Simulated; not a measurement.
# Charge state 0 of V_Si (Si site 1) in SiC (P6_3mc), part 2 of 2

Aim: the structure, spin and electronic states of V_Si (Si site 1) in SiC (P6_3mc) with charge 0. The model is a cell of 96 host atoms with 1 Si taken out.

Plane-wave PAW DFT, r2SCAN; relaxation and single points of a defect supercell.

So far: The structure; Relaxation, r2SCAN.

### Step 2. Relaxation, r2SCAN (continued)

Level of this step: plane-wave PAW DFT, r2SCAN; relaxation of all atoms of a defect supercell.

The steps of the relaxation:

```tsv
step	energy less that of the first step (eV)	largest force component (eV/Å)
1	0.0000	2.0962
2	-3.0147	1.4052
3	-3.9337	0.1689
4	-3.9317	0.2246
5	-3.9423	0.0046
```

Relaxation step 4 was tried and not accepted.

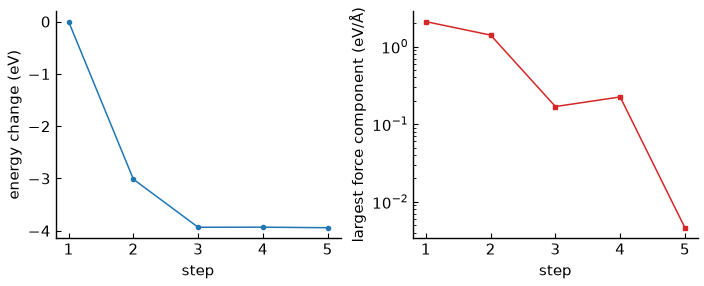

Energy and largest force along the relaxation.

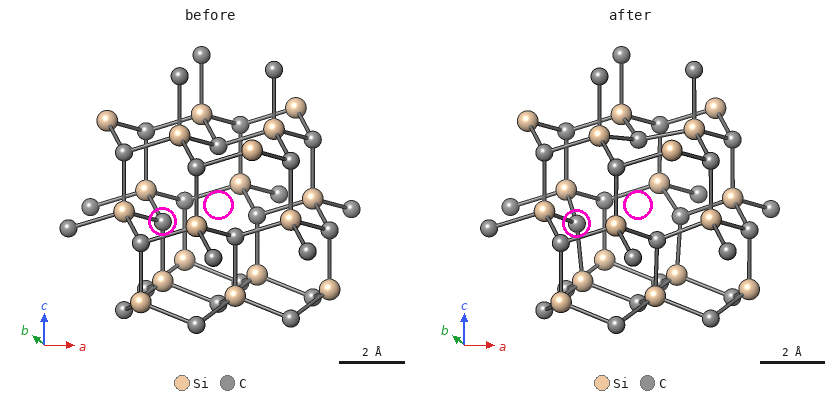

Before and after: the atoms that start within 5 Å of the centre. C45, which moves most, is ringed if it is among them. A ring with no atom in it marks the empty centre.

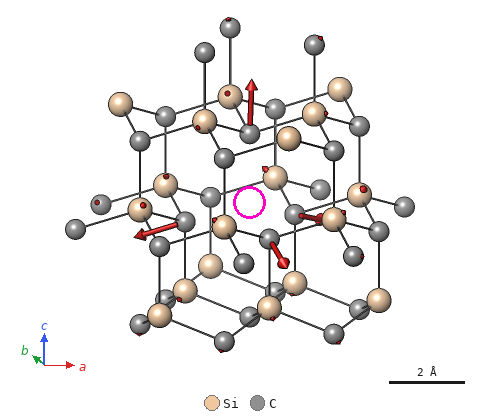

Displacements in the relaxation from the typed sites near the centre, exaggerated, the mean shift taken out; the longest in the cell stands for 0.21 Å. A ring marks the centre wherever it is empty.

The atoms that moved most (Å, from the sites as typed, ahead of the random displacement, the mean shift of all atoms taken out):

```tsv
atom	dx	dy	dz	length
C45	-0.173	-0.092	-0.071	0.208
C67	0.173	-0.091	-0.071	0.208
C87	0.000	0.011	0.205	0.206
C91	0.000	0.171	-0.053	0.179
Si73	-0.023	-0.010	0.020	0.032
Si74	0.023	-0.010	0.020	0.032
Si2	0.016	-0.009	0.012	0.022
Si3	-0.016	-0.009	0.012	0.022
```

The largest force component ends at 0.0046 eV/Å, within the tolerance of 0.01 eV/Å. The energy fell by 3.94 eV, counted from the randomly displaced start.

Neighbours of the ideal centre at the end:

```tsv
atom	distance (Å)
C91	2.059
C67	2.092
C45	2.092
C87	2.095
Si74	3.078
Si73	3.078
Si2	3.080
Si3	3.080
Si9	3.088
Si76	3.088
Si50	3.088
Si27	3.088
Si78	3.095
Si79	3.095
Si30	3.101
Si52	3.101
```

### Step 3. Levels and charges at this geometry

This run also reports how far each state near the gap is spread, and the spin density at the nuclei.

q0_M2.point/input.yaml

```yaml
crystal:
  checkpoint: "../q0_M2.relax_smeared.run"
  host: checkpoint
basis:
  ecutwfc: 500
  xc_grid: 2
hamiltonian:
  xc: r2scan
kpoints:
  mp_grid: { grid: [1, 1, 1] }
magnetization:
  spin_polarized: true
  initial_magnetization: 2
  spin_locking: { lock_magnetization: hard }
scf:
  occupations: { method: fermi_dirac, width: 0.01 }
  max_iter: 80
output:
  forces: true
  eigenvalues: true
  charged_corrections:
    epsilon: [7.09, 7.09, 7.4]
    static_epsilon: [10.4, 10.4, 11.11]
    defect_position: [0.5, 0.5, 0.499848]
  eigenstates: { localisation: true }
  populations: true
  efg: {}
  band_densities: [{ bands: [v1, v1] }, { bands: [c1, c1] }]
  write_density: true
  write_potential: true
  volumetric_format: npy
  elf: true
checkpoint:
  read: "../q0_M2.relax_smeared.run"
  write: "../q0_M2.point.run"
  compress: false
  write_wavefunctions: false
  write_every: 100000
```

Run with:

```
$ dft run input.yaml --threads 4 --pin off --max-ram 9420MiB --backend cpu --events-out ev --progress --plain --runs-dir out
```

Numbers of over 12 decimals in the logs are rounded to 6 here.

Output:

```text
[...]
crystal.checkpoint: the structure is that of <dir>, a `relax` run, at its step 5: its result, under r2scan at a charge of 0 e; 95 atoms read, 0 with a starting moment; crystal.structure_sha256 for this input is
[...]
Crystal: 95 atoms, lattice volume = 991.846 Å³
Basis set: ecut = 500 eV, 25243 PW (Γ), exchange–correlation on 160×160×150 points (8 copies of the dense FFT grid, shifted against one another)
Bands: 286, of which v1, the nominal top of the filled ones, is band 190 counted from 1 (189 counted from 0)
Symmetry: 1 space group operations
[...]
k-points: 1
[...]
Stability of the state it starts from, as read at its close in the collinear treatment: not read, because the mixer in use, unlike msr1, does not test its closes by its own steps (another_mixer); its run was given moments
Starting moments: Σ|m| = 2 μB on 95 of 95 sites; this step starts from the density that it was given
[...]
SCF iter   1: F=—  HF=-42136.548744 eV  |F-HF|=—  |Δ(HF+E_count)|=         —  Δρ=7.87e-7 (↑7.85e-7 ↓7.87e-7)  dr2=1.85e-8  dr2_τ=1.21e-10  dr2_m=1.49e-11  M=2.000 μB ∫|m|=3.856 μB  β_m=1.20  ethr=1.54e-11  ⟨swp⟩=3.5  Hψ=1328  notcnv=0
[...]
SCF iter   2: F=-42136.548744 eV  HF=-42136.548744 eV  |F-HF|=6.69e-9  |Δ(HF+E_count)|=   5.55e-9  Δρ=5.97e-7 (↑5.95e-7 ↓5.97e-7)  dr2=1.07e-8  dr2_τ=6.82e-11  dr2_m=1.71e-12  M=2.000 μB ∫|m|=3.856 μB  ethr=4.87e-12  ⟨swp⟩=6.0  Hψ=2446  notcnv=0
SCF 1 converged in 2 iterations: F = -42136.548744 eV  dr2 = 1.07e-8
[...]
this state was not tested for a lower state beside it, because the mixer in use, unlike msr1, does not test its closes by its own steps (another_mixer; see scf.mixing.algorithm and scf.lower_state_search)
SCF converged after 2 iterations
Magnetization: 2.0000 μB (191.0000 up, 189.0000 down)
Absolute magnetization: 3.8647 μB (∫|ρ↑−ρ↓|, with the PAW one-centre terms)
[...]
Per-site moments (μB) at R_I (Å): [(0.00115994, 0.776693), (-0.0022505, 0.761206), (-0.00224932, 0.761277), [... 92 left out ...]
Free energy (F): -42136.548744 eV
[...]
Internal energy: -42136.548744 eV  (E = F + TS)
E sigma→0 (E₀):  -42136.548744 eV
Fermi energy:    9.720695 (↑ 9.916252, ↓ 9.658044) eV
[...]
--- Forces (eV/Å), atoms counted from 1 ---
  atom   1  Si     0.00167327    -0.00007716    -0.00125472
  atom   2  Si    -0.00037038    -0.00036004    -0.00018024
  atom   3  Si    -0.00217131     0.00238632     0.00062727
  [... 5 atoms left out ...]
  atom   9  Si    -0.00229892    -0.00049987     0.00457913
  [... 35 atoms left out ...]
  atom  45  C     -0.00041817    -0.00001164    -0.00053718
  [... 21 atoms left out ...]
  atom  67  C      0.00303858    -0.00290129     0.00000493
  [... 5 atoms left out ...]
  atom  73  Si     0.00189872     0.00056895    -0.00319855
  atom  74  Si    -0.00062478     0.00074186     0.00163866
  [... 1 atom left out ...]
  atom  76  Si    -0.00114797    -0.00087794    -0.00066880
  [... 10 atoms left out ...]
  atom  87  C      0.00111097     0.00154495    -0.00063560
  [... 3 atoms left out ...]
  atom  91  C     -0.00000146    -0.00049901     0.00016403
  [... 4 atoms left out ...]
  max |Σ_I F_I| component: 5.58e-3 eV/Å
--- PAW observables at the nuclei: V_zz in 10²¹ V/m², potentials from the cell's mean, atoms counted from 1 ---
  [... 2 lines on atoms farther from the defect left out ...]
  atom   2  Si V_zz =    -1.208702   η = 0.4965   by run symmetry: allowed
            electrostatic potential = -1361.510246 V   contact ρ = 12785.273323 e/Å³   contact ρ_s (e/Å³): all electrons -0.272972, valence -0.256115
  atom   3  Si V_zz =    -1.204736   η = 0.4917   by run symmetry: allowed
[...]
atom   9  Si V_zz =    -1.139500   η = 0.8191   by run symmetry: allowed
[...]
atom  45  C  V_zz =    +3.534872   η = 0.1052   by run symmetry: allowed
[...]
atom  67  C  V_zz =    +3.534655   η = 0.1050   by run symmetry: allowed
[...]
atom  73  Si V_zz =    -1.008575   η = 0.8466   by run symmetry: allowed
[...]
atom  74  Si V_zz =    -1.010883   η = 0.8358   by run symmetry: allowed
[...]
atom  76  Si V_zz =    -0.843768   η = 0.1280   by run symmetry: allowed
[...]
atom  87  C  V_zz =    +3.548814   η = 0.0191   by run symmetry: allowed
[...]
atom  91  C  V_zz =    +5.052780   η = 0.0785   by run symmetry: allowed
[...]
--- Band table (eV) ---
[...]
--- Löwdin populations: 95 sites ---
  site symbol       q [e]    m [muB]
     0     Si      2.8756     0.0033
     1     Si      2.8737    -0.0272
     2     Si      2.8737    -0.0272
  [... 5 atoms left out ...]
     8     Si      2.8844    -0.0278
  [... 35 atoms left out ...]
    44      C      4.8084     0.7871
  [... 21 atoms left out ...]
    66      C      4.8083     0.7871
  [... 5 atoms left out ...]
    72     Si      2.8728     0.0215
    73     Si      2.8729     0.0215
  [... 1 atom left out ...]
    75     Si      2.8904     0.0168
  [... 10 atoms left out ...]
    86      C      4.8123     0.7746
  [... 3 atoms left out ...]
    90      C      4.7727    -0.6575
  [... 4 atoms left out ...]
  spilling = 0.010551 (of n_electrons = 380.000000)
--- Band densities, each state counted as filled ---
  window                                       electrons  max residual (eV)  cut levels
  bands: [v1, v1]                    1.000000 + 1.000000             2.2e-5           0
  bands: [c1, c1]                    1.000000 + 1.000000             2.2e-5           0
```

Run time: 38 s. Hardware: 4 threads of Arm Neoverse V1, shared host; peak memory 2.3 GiB; 2.4 min of CPU time.

States next to the filling edge at the first k-point, on the run's own zero (eigenstates.tsv). The participation number counts the atoms that a state is spread over, of 95; bands count from 0.

```tsv
spin	band	energy (eV)	occupation	participation	largest share on	share
down	183	8.466	1.00	65.5	C91	0.05
down	184	8.550	1.00	47.7	C14	0.04
down	185	8.619	1.00	49.5	C91	0.08
down	186	9.077	1.00	67.9	C37	0.02
down	187	9.162	1.00	66.1	C47	0.02
down	188	9.174	1.00	67.2	C45	0.02
down	189	10.139	0.00	11.9	C87	0.15
down	190	11.064	0.00	5.7	C45	0.29
down	191	11.102	0.00	5.6	C87	0.39
down	192	11.871	0.00	77.8	Si75	0.02
down	193	11.872	0.00	78.5	Si4	0.02
up	185	8.523	1.00	47.4	C62	0.04
up	186	8.805	1.00	16.4	C87	0.22
up	187	8.937	1.00	23.1	C45	0.13
up	188	9.128	1.00	65.2	C47	0.02
up	189	9.280	1.00	28.4	C87	0.14
up	190	9.301	1.00	31.6	C45	0.10
up	191	10.530	0.00	3.4	C91	0.53
up	192	11.865	0.00	76.7	Si5	0.02
up	193	11.869	0.00	78.3	Si75	0.02
up	194	11.985	0.00	81.2	Si33	0.02
up	195	12.093	0.00	74.8	Si33	0.02
```

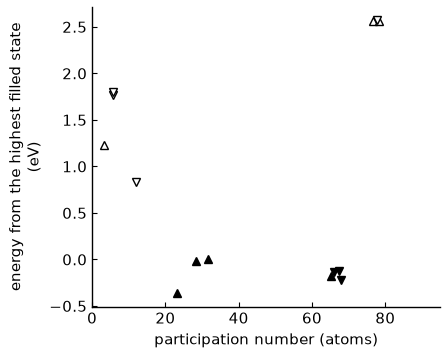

States next to the filling edge at the first k-point: energy against spread. Filled marks are occupied, open marks empty; triangles up and down are the spins.

Under r2SCAN at the zone centre alone, the highest filled state is spin up, spread over 32 of 95 atoms, and the lowest empty one, 0.84 eV above it, is spin down, spread over 12 of 95 atoms.

Löwdin populations of the atoms near the centre, and their excess over far atoms of the same element, which can also hold differences between inequivalent host sites (the log counts sites from 0):

```tsv
atom	distance from the centre (Å)	electrons	excess
C91	2.06	4.773	-0.258
C67	2.09	4.808	-0.222
C45	2.09	4.808	-0.222
C87	2.10	4.812	-0.218
Si74	3.08	2.873	-0.012
Si73	3.08	2.873	-0.012
Si2	3.08	2.874	-0.011
Si3	3.08	2.874	-0.011
```

The largest moments in the atoms' spheres: C67 0.40, C45 0.40, C87 0.40, C91 -0.32, C68 0.04, C44 0.04 μB.

Contact couplings A = (2/3) μ0 ge μB gN μN ρs / (2S h), for each element's most abundant magnetic isotope:

```tsv
atom	isotope	distance from the centre (Å)	contact spin density (e/Å³)	A (MHz)
C87	13C	2.10	0.820	68.3
C67	13C	2.09	0.818	68.2
C45	13C	2.09	0.817	68.1
C91	13C	2.06	-0.645	-53.7
Si9	29Si	3.09	-0.275	18.1
Si2	29Si	3.08	-0.273	18.0
Si3	29Si	3.08	-0.273	18.0
Si30	29Si	3.10	-0.250	16.5
Si52	29Si	3.10	-0.250	16.5
Si27	29Si	3.09	-0.247	16.3
```

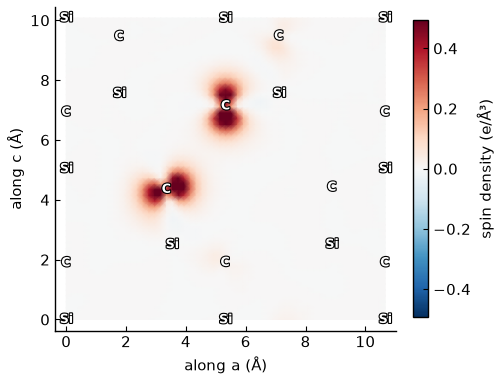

Spin density in the ac plane at fractional y = 0.500, through the centre, with atoms of Si and C within 0.45 Å of it.

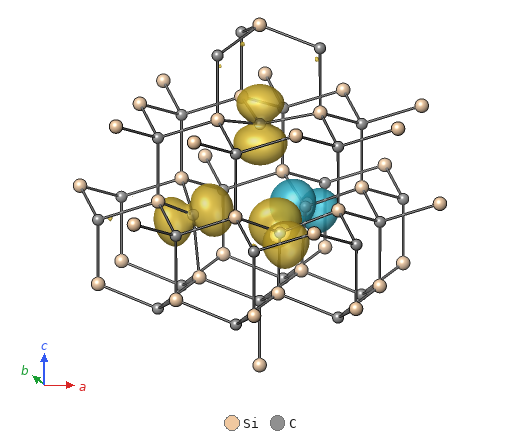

Surfaces of spin density = ±0.073 e/Å³, which hold about 50 % of the integral of its size. The two colours are the two signs. Atoms within 5.5 Å of the centre are drawn.

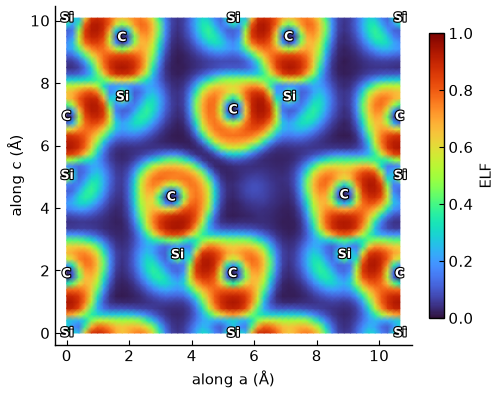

ELF in the ac plane at fractional y = 0.500, through the centre, with atoms of Si and C within 0.45 Å of it. It is the smooth field of the valence electrons, not physical close to the nuclei.

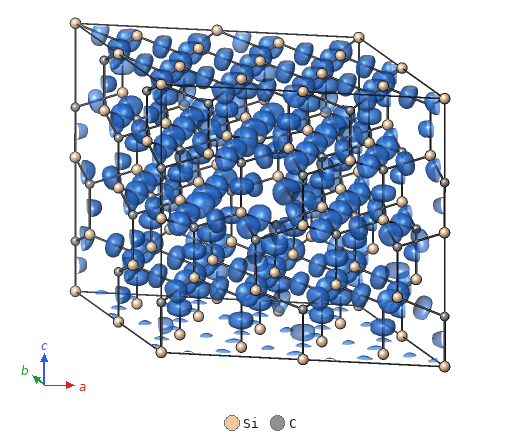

Surface of ELF = 0.85.

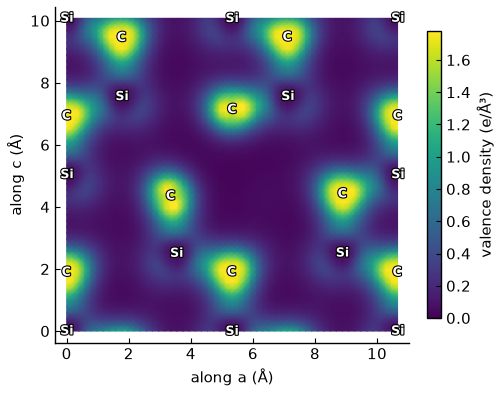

Valence density in the ac plane at fractional y = 0.500, through the centre, with atoms of Si and C within 0.45 Å of it. It is the smooth field of the valence electrons, not physical close to the nuclei.

From the caveats of place-levels on the r2SCAN run of this state at the zone centre alone, each cut to its opening words:

- charge 0 (2 μB): its only k-point is the zone centre, where a defect's energies can be off by tenths of an eV or more
- charge 0 (2 μB): flagged: stability check not made

### Step 4. Results

| Property | Result |
| --- | --- |
| charge | 0 |
| total moment | 2.00 μB, locked in the input |
| energy gained in the first finished relaxation of this state as set up | 3.94 eV, from the randomly displaced start |
| largest displacement from the ideal sites | 0.21 Å |
| atoms nearest to the centre | C 2.06, C 2.09, C 2.09, C 2.10, Si 3.08, Si 3.08, Si 3.08, Si 3.08, Si 3.09, Si 3.09, Si 3.09, Si 3.09, Si 3.09, Si 3.09 Å |
| highest filled state at the first k-point | spin up, spread over 32 of 95 atoms |
| lowest empty state at the first k-point | 0.84 eV above it, spin down, spread over 12 of 95 atoms |
| largest contact hyperfine coupling | 68 MHz (13C, C87) |

In words: At charge 0 the cell relaxes by 3.94 eV from its start (a figure that depends in part on that start) in its first finished relaxation; after the last one (r2SCAN) atoms stand up to 0.21 Å from the ideal sites; at the first k-point the highest filled state is spread over 32 of 95 atoms and the lowest empty one lies 0.84 eV above it. place-levels (r2SCAN) holds charge 0 at 2 μB, and puts (0/−1) at 0.80 eV above the valence top, with a gap of 2.59 eV. The energy fell by 3.942 eV from the randomly displaced start; against the sites as typed, C45 ends farthest off, by 0.21 Å, once the mean shift is taken out. Limits: sampling at the zone centre alone can move energies of charged and open-shell states by tenths of an eV or more in cells of this size; r2SCAN makes the gap too small and tends to spread out bound carriers.

[Logs are printed without paths, hosts, clocks, repeated set-up lines and the standing remarks that a program may print on its own settings, such as how far it seeks lower states.]

[Hosts, paths, dates, database ids (printed as entryN), source tags and the programs' standing remarks are cut or masked in the printed files.]

[A defect's name tells the site on which it was built; relaxed atoms can leave that site.]

[For some hosts the program warned that the k-mesh of the response run may be too coarse for force constants and the static dielectric constant; such warnings are not shown here.]
